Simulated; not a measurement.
# Charge state −1 of S_Cl in ThCl4 (I4_1/amd), part 2 of 3

How does the lattice of ThCl4 (I4_1/amd) respond to S_Cl at charge −1, and which states lie at the filling edge? The model is a cell of 40 host atoms with 1 Cl taken out and 1 S put in.

Plane-wave PAW DFT, PBEsol and r2SCAN; relaxation and single points of a defect supercell at fixed charge in a uniform background.

So far: Set-up; Relaxing the atoms, PBEsol.

### 2. Relaxing the atoms, PBEsol (continued)

Level of this step: plane-wave PAW DFT, PBEsol; relaxation of all atoms of a defect supercell at fixed charge in a uniform background.

The steps of the relaxation:

```csv
step,energy less that of the first step (eV),largest force component (eV/Å)
1,0.0000,2.8325
2,-1.1029,1.2717
3,-1.2451,0.3335
4,-1.2867,0.0548
5,-1.2883,0.0171
```

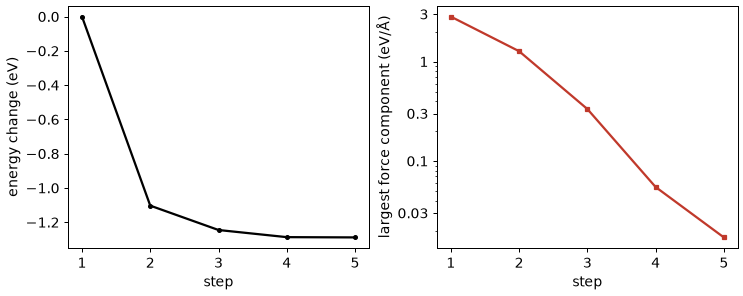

Energy and largest force along the relaxation.

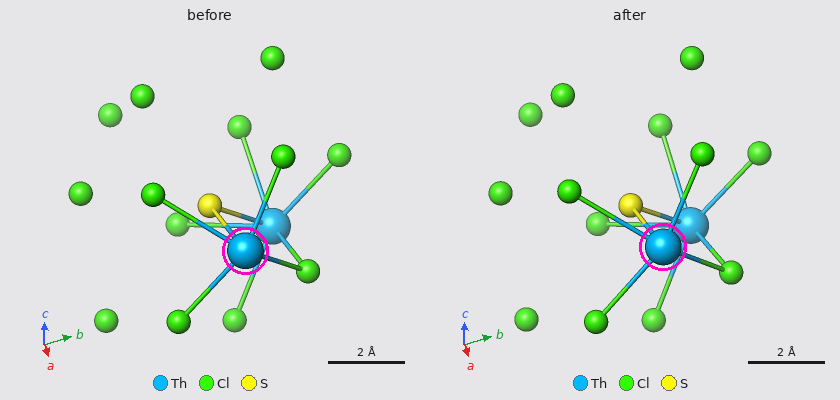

Before and after: the atoms that start within 5 Å of the centre. Th4, which moves most, is ringed if it is among them. Bonds to atoms that aren't drawn are left out.

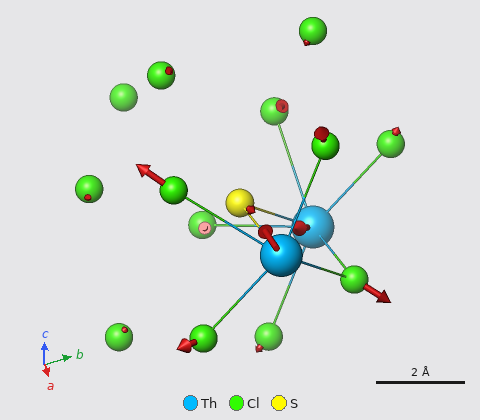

Displacements in the relaxation from the typed sites near the centre, exaggerated, the mean shift taken out; the longest in the cell stands for 0.19 Å. Bonds to atoms that aren't drawn are left out.

The atoms that moved most (Å, from the sites as typed, ahead of the random displacement, the mean shift of all atoms taken out):

```csv
atom,dx,dy,dz,length
Th4,0.001,-0.118,-0.154,0.194
Th7,0.000,0.126,0.027,0.129
Cl36,0.006,0.059,-0.103,0.119
Cl24,0.000,-0.048,0.099,0.110
Cl16,-0.044,0.077,-0.005,0.088
Cl39,0.045,0.074,-0.002,0.087
Cl25,-0.003,-0.057,-0.065,0.086
Cl17,-0.014,-0.059,-0.023,0.064
```

The relaxed structure:

```xyz
40
Lattice="0.0000 8.4476 7.4971 8.4476 0.0000 7.4971 8.4476 8.4476 0.0000" Properties=species:S:1:pos:R:3 pbc="T T T"
Th   12.6634    8.4427    5.6335
Th    8.4564    4.2319    9.3653
Th    4.2495    8.4413    5.6351
Th    8.4571   12.5403    9.2139
Th    0.0075   -0.0185    0.0175
Th    4.2450    4.2194    3.7380
Th    8.4559    8.5600    7.5209
Th   12.6646   12.6661   11.2364
Cl    8.4602    2.6454    6.9531
Cl    4.1781    6.8805    3.2057
S     8.4599   11.0949    6.9795
Cl   12.7377   15.3267   10.7015
Cl   10.0398    8.3749    5.0547
Cl    5.8025    4.1845    8.8139
Cl   10.0384    8.4761   12.5880
Cl    5.7557   12.7351    8.8146
Cl    6.8745    4.1520    4.2705
Cl   11.1426    8.4428    8.0412
Cl   15.3235   12.6467   11.7894
Cl    2.6669    8.4256    8.0592
Cl   12.6549    5.7800    6.1655
Cl    8.4525   10.0009    2.4294
Cl    4.2541    5.7788    6.1646
Cl    8.4563    9.9537   10.0146
Cl    8.4529    6.8101    2.3541
Cl   12.6613   11.0971    6.1722
Cl    8.4598    6.8457    9.9740
Cl    4.2453   11.0978    6.1722
Cl   14.2433    8.4280    8.0573
Cl    1.5858    4.1868    4.2899
Cl    5.7701    8.4426    8.0422
Cl   10.0338   12.6126   11.7661
Cl    4.2210    1.5577    3.1997
Cl    8.4504    5.8000    6.9917
Cl   12.6897   10.0062   10.6979
Cl    8.4622   14.2844    6.8424
Cl   11.1097    4.1937    8.8138
Cl    6.8734    8.3822    5.0571
Cl   11.1577   12.7327    8.8170
Cl    6.8747    8.4689   12.5878
```

The largest force component ends at 0.0171 eV/Å, within the tolerance of 0.02 eV/Å. The energy fell by 1.29 eV, counted from the randomly displaced start.

Neighbours of S11 at the end:

```csv
atom,distance (Å)
Th7,2.592
Th4,2.661
Cl36,3.192
Cl24,3.243
Cl30,3.476
Cl19,3.484
Cl39,3.652
Cl16,3.657
Cl38,3.684
Cl13,3.688
```

### 3. Levels and charges at this geometry

Defect states can disperse in a cell of this size, so the energy is taken again at a 2×2×2 shifted mesh, on the relaxed structure. This run also reports how far each state near the gap is spread.

The sampling is now a 2×2×2 shifted mesh.

File qm1.point/input.yaml:

```yaml
crystal:
  checkpoint: "../qm1.relax.run"
  host: checkpoint
total_charge: -1
basis:
  ecutwfc: 420
  xc_grid: 2
hamiltonian:
  xc: pbesol
kpoints:
  mp_grid: { grid: [2, 2, 2], shift: [0.5, 0.5, 0.5] }
scf:
  occupations: { method: fermi_dirac, width: 0.01 }
  max_iter: 60
output:
  forces: true
  eigenvalues: true
  charged_corrections:
    epsilon: [4.06, 4.06, 3.65]
    static_epsilon: [11.69, 11.69, 6.61]
    defect_position: [0.620679, 0.30619, 0.69381]
  eigenstates: { localisation: true }
  populations: true
  band_densities: [{ bands: [v1, v1] }, { bands: [c1, c1] }]
  write_density: true
  write_potential: true
  volumetric_format: npy
  elf: true
checkpoint:
  read: "../qm1.relax.run"
  write: "../qm1.point.run"
  compress: false
  write_wavefunctions: false
  write_every: 100000
```

Started as:

```sh
$ dft run input.yaml --threads 4 --pin off --max-ram 7536MiB --backend cpu --events-out ev --progress --plain --runs-dir out
```

Numbers of over 12 decimals in the logs are rounded to 6 here.

The program printed:

```text
[...]
crystal.checkpoint: the structure is that of <dir>, a `relax` run, at its step 5: its result, under pbesol at a charge of -1 e; 40 atoms read, 0 with a starting moment; crystal.structure_sha256 for this input is
Th: projections on atomic orbitals take those of the free atom [Xe 4f14 5d10] 5f0 6s2 6p6 6d2 7s2, of charge +0.00 (hamiltonian.pseudopotentials.projection_atoms); [...]
[...]
Crystal: 40 atoms, lattice volume = 1070.020 Å³
Basis set: ecut = 420 eV, 20853 PW (Γ), exchange–correlation on 160×160×160 points (8 copies of the dense FFT grid, shifted against one another)
Bands: 200, of which v1, the nominal top of the filled ones, is band 160 counted from 1 (159 counted from 0)
Symmetry: 1 space group operations
[...]
k-points: 4 of 8 (time reversal used)
[...]
Stability of the state it starts from, as read at its close in the unpolarized treatment: not read negative (Ritz values of 1 − χ₀K, real part plus size of imaginary part, from 1.1 to 2.1, by its mixing steps under no symmetry)
[...]
iter 1 solved again at ethr=1.28e-7 eV; its pass at ethr=3.10e-3 eV (dr2=4.11e-4 eV) is discarded
[...]
SCF iter   5: F=-138297.656991 eV  HF=-138297.656991 eV  |F-HF|=1.09e-8  |Δ(HF+E_count)|=   6.06e-8  Δρ=9.28e-7  dr2=1.89e-8  ethr=3.13e-11  ⟨swp⟩=10.0  Hψ=5412  notcnv=0
SCF 1 converged in 5 iterations: F = -138297.656991 eV  dr2 = 1.89e-8
[...]
SCF converged after 5 iterations
Free energy (F): -138297.656991 eV
[...]
Internal energy: -138297.656991 eV  (E = F + TS)
E sigma→0 (E₀):  -138297.656991 eV
Fermi energy:    6.470621 eV
[...]
--- Forces (eV/Å), atoms counted from 1 ---
  atom   1  Th    -0.00077081    -0.00324761    -0.00208941
  atom   2  Th    -0.01494674     0.00514361    -0.00028199
  [... 1 atom left out ...]
  atom   4  Th    -0.00852998    -0.00008922    -0.00227318
  [... 2 atoms left out ...]
  atom   7  Th     0.01250287    -0.01912520     0.00459284
  [... 3 atoms left out ...]
  atom  11  S     -0.00357920    -0.00733649     0.01091843
  [... 4 atoms left out ...]
  atom  16  Cl     0.00586950     0.00445784     0.00900787
  [... 2 atoms left out ...]
  atom  19  Cl    -0.00267845    -0.00328135    -0.01148941
  [... 4 atoms left out ...]
  atom  24  Cl    -0.00107663     0.01497882    -0.01498165
  [... 5 atoms left out ...]
  atom  30  Cl     0.00721615     0.00133310    -0.00385384
  [... 5 atoms left out ...]
  atom  36  Cl    -0.00036039     0.00236990     0.01033978
  [... 1 atom left out ...]
  atom  38  Cl    -0.00210800     0.00104151    -0.00433450
  atom  39  Cl    -0.00282713     0.00548357    -0.00181682
  [... 1 atom left out ...]
  max |Σ_I F_I| component: 3.77e-5 eV/Å
[...]
F Makov-Payne    = n/a  (the rows are of the electrons' constant alone; dft place-levels tells what screens the charge)
[...]
--- Band table (eV) ---
[...]
[... further k-points left out ...]
--- Löwdin populations: 40 sites ---
  site symbol       q [e]
     0     Th     11.2663
     1     Th     11.2665
  [... 1 atom left out ...]
     3     Th     11.3279
  [... 2 atoms left out ...]
     6     Th     11.3478
  [... 3 atoms left out ...]
    10      S      6.2266
  [... 4 atoms left out ...]
    15     Cl      7.1754
  [... 2 atoms left out ...]
    18     Cl      7.1664
  [... 4 atoms left out ...]
    23     Cl      7.1569
  [... 5 atoms left out ...]
    29     Cl      7.1649
  [... 5 atoms left out ...]
    35     Cl      7.1638
  [... 1 atom left out ...]
    37     Cl      7.1689
    38     Cl      7.1738
  [... 1 atom left out ...]
  spilling = 0.003273 (of n_electrons = 320.000000)
--- Band densities, each state counted as filled ---
  window                                       electrons  max residual (eV)  cut levels
  bands: [v1, v1]                               2.000000             1.8e-9           0
  bands: [c1, c1]                               2.000000             3.3e-4           0
```

Run time: 60 s. Hardware: 4 threads of Arm Neoverse V1, shared host; peak memory 3.7 GiB; 3.9 min of CPU time.

Under PBEsol at a 2×2×2 shifted mesh the largest force component on this structure is 0.02 eV/Å.

From eigenstates.tsv, first k-point; energies on the run's zero. The participation number counts the atoms that a state is spread over, of 40; bands count from 0.

```csv
spin,band,energy (eV),occupation,participation,largest share on,share
both,154,3.796,2.00,14.0,Cl27,0.17
both,155,3.830,2.00,16.7,Cl16,0.13
both,156,4.006,2.00,29.0,Cl9,0.06
both,157,4.513,2.00,3.4,S11,0.53
both,158,4.853,2.00,2.0,S11,0.71
both,159,5.028,2.00,2.5,S11,0.61
both,160,7.943,0.00,7.1,Th3,0.20
both,161,7.955,0.00,8.0,Th3,0.21
both,162,7.968,0.00,7.7,Th3,0.23
both,163,7.973,0.00,8.0,Th1,0.19
both,164,7.989,0.00,7.3,Th1,0.24
```

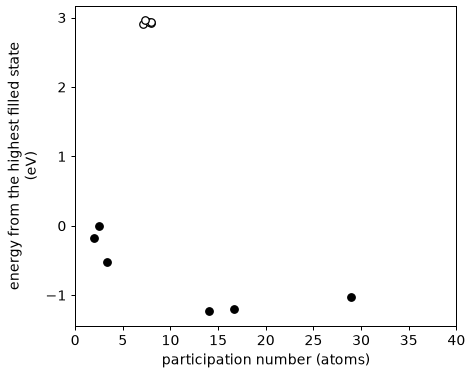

States next to the filling edge at the first k-point: energy against spread. Filled marks are occupied, open marks empty.

Under PBEsol at the first k-point of a 2×2×2 shifted mesh, the highest filled state is spread over 3 of 40 atoms, and the lowest empty one, 2.91 eV above it, is spread over 7 of 40 atoms.

Valence electrons by atom (Löwdin), nearest atoms first, with the excess over far atoms of the same element, which can also hold differences between inequivalent host sites (the log counts sites from 0):

```csv
atom,distance from the centre (Å),electrons,excess
S11,0.03,6.227,-
Th7,2.61,11.348,0.080
Th4,2.68,11.328,0.060
Cl36,3.18,7.164,-0.014
Cl24,3.27,7.157,-0.021
Cl19,3.45,7.166,-0.011
Cl30,3.45,7.165,-0.013
Cl16,3.66,7.175,-0.002
```

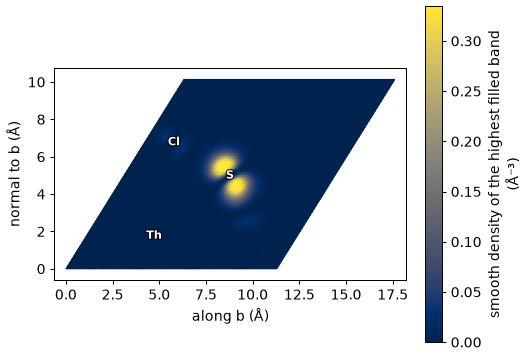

Smooth density of the highest filled band in the bc plane at fractional x = 0.621, through the centre, with atoms of Th and S and Cl within 0.45 Å of it.

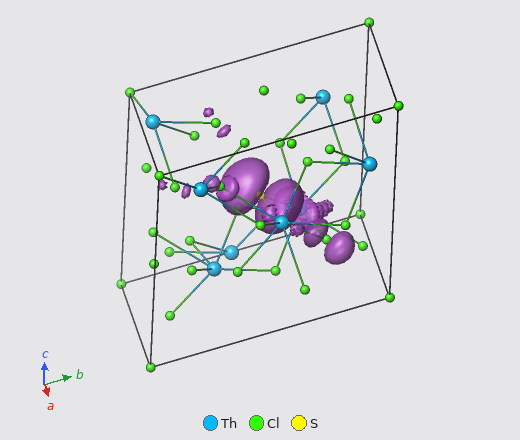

Surface of smooth density of the highest filled band = 0.021 Å⁻³, which holds about 70 % of the integral of its size. Bonds to atoms that aren't drawn are left out.

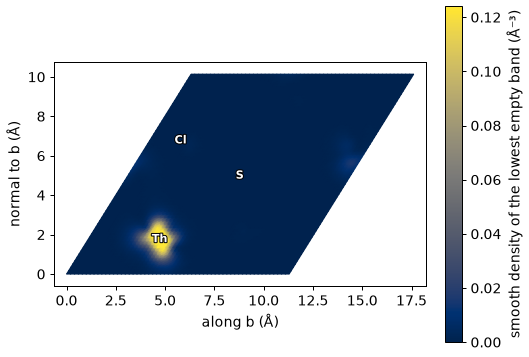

Smooth density of the lowest empty band in the bc plane at fractional x = 0.621, through the centre, with atoms of Th and S and Cl within 0.45 Å of it.

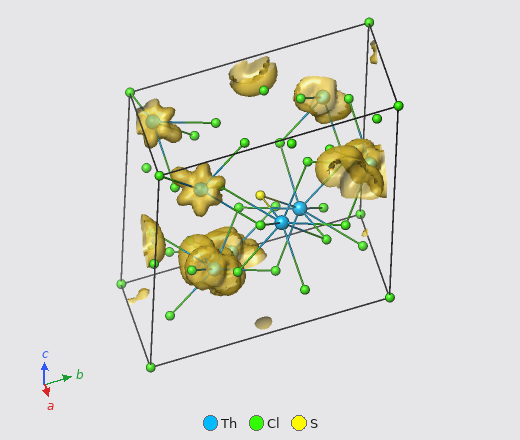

Surface of smooth density of the lowest empty band = 0.011 Å⁻³, which holds about 70 % of the integral of its size. Bonds to atoms that aren't drawn are left out.

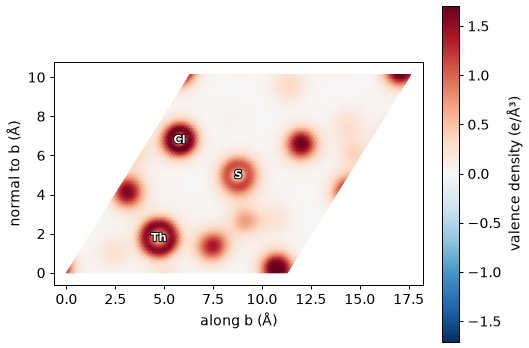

Valence density in the bc plane at fractional x = 0.621, through the centre, with atoms of Th and S and Cl within 0.45 Å of it. It is the smooth field of the valence electrons, not physical close to the nuclei.

### 4. Single point, r2SCAN

r2SCAN on the same structure is run to see how far the result rests on the functional, though not on the errors that semilocal functionals share; the sampling changes too, to one point at (¼, ¼, ¼), so differences hold both changes.

The sampling is now one point at (¼, ¼, ¼).

File qm1.r2scan/input.yaml:

```yaml
crystal:
  checkpoint: "../qm1.relax.run"
  host: checkpoint
total_charge: -1
basis:
  ecutwfc: 500
  xc_grid: 2
hamiltonian:
  xc: r2scan
kpoints:
  mp_grid: { grid: [1, 1, 1], shift: [0.25, 0.25, 0.25] }
scf:
  occupations: { method: fermi_dirac, width: 0.01 }
  max_iter: 60
output:
  forces: true
  eigenvalues: true
  charged_corrections:
    epsilon: [4.06, 4.06, 3.65]
    static_epsilon: [11.69, 11.69, 6.61]
    defect_position: [0.620679, 0.30619, 0.69381]
checkpoint:
  write: "../qm1.r2scan.run"
  compress: false
  write_wavefunctions: false
  write_every: 100000
```

The program printed:

```text
[...]
Crystal: 40 atoms, lattice volume = 1070.020 Å³
Basis set: ecut = 500 eV, 27159 PW (Γ), exchange–correlation on 180×180×180 points (8 copies of the dense FFT grid, shifted against one another)
Bands: 200, of which v1, the nominal top of the filled ones, is band 160 counted from 1 (159 counted from 0)
Symmetry: 1 space group operations
[...]
k-points: 1
[...]
SCF iter   1: F=—  HF=-140543.215381 eV  |F-HF|=—  |Δ(HF+E_count)|=         —  Δρ=7.87e-3  dr2=1.57e0  dr2_τ=2.40e-1  ethr=1.77e-3  ⟨swp⟩=6.0  Hψ=796  notcnv=0
[...]
SCF iter   3: F=—  HF=-140543.450643 eV  |F-HF|=—  |Δ(HF+E_count)|=   2.73e-2  Δρ=1.11e-3  dr2=1.45e-2  dr2_τ=8.48e-4  ethr=6.96e-5  ⟨swp⟩=6.0  Hψ=452  notcnv=0  defer=2
[...]
Fermi energy:    6.551219 eV
[...]
--- Forces (eV/Å), atoms counted from 1 ---
  atom   1  Th     0.01247723    -0.00838349    -0.00551236
  atom   2  Th    -0.00815273    -0.01370601     0.00893890
  [... 1 atom left out ...]
  atom   4  Th     0.00036751     0.00514338     0.00381968
  [... 2 atoms left out ...]
  atom   7  Th     0.00719890     0.00493746    -0.01259047
  [... 3 atoms left out ...]
  atom  11  S     -0.00656310    -0.00693357    -0.16735928
  [... 4 atoms left out ...]
  atom  16  Cl    -0.03780663     0.02254344    -0.16040943
  [... 2 atoms left out ...]
  atom  19  Cl     0.04472213     0.00234642     0.15351312
  [... 4 atoms left out ...]
  atom  24  Cl    -0.00073871    -0.02815043     0.16927432
  [... 5 atoms left out ...]
  atom  30  Cl    -0.03638763     0.00486851     0.15930723
  [... 5 atoms left out ...]
  atom  36  Cl     0.00151895    -0.05178993    -0.15676634
  [... 1 atom left out ...]
  atom  38  Cl     0.06263432    -0.01899422    -0.18577038
  atom  39  Cl     0.03863760     0.02502913    -0.16634218
  [... 1 atom left out ...]
  max |Σ_I F_I| component: 9.77e-4 eV/Å
[...]
--- Band table (eV) ---
[...]
[key lines of the parts left out:]
SCF converged after 9 iterations
Free energy (F): -140543.452746 eV
```

Elapsed: 27 s, on 4 threads; peak memory 2.2 GiB.

Under r2SCAN at one point at (¼, ¼, ¼) the largest force component on this structure is 0.19 eV/Å, so it isn't at rest in these settings. Filled and empty levels lie 3.32 eV apart, against 2.91 eV under PBEsol at the same k-points.

(Part 2 of 3 ends here.)

[Logs are printed without paths, hosts, clocks, repeated set-up lines and the standing remarks that a program may print on its own settings, such as how far it seeks lower states.]

[Hosts, paths, dates, database ids (printed as entryN), source tags and the programs' standing remarks are cut or masked in the printed files.]

[A defect's name tells the site on which it was built; relaxed atoms can leave that site.]

[For some hosts the program warned that the k-mesh of the response run may be too coarse for force constants and the static dielectric constant; such warnings are not shown here.]
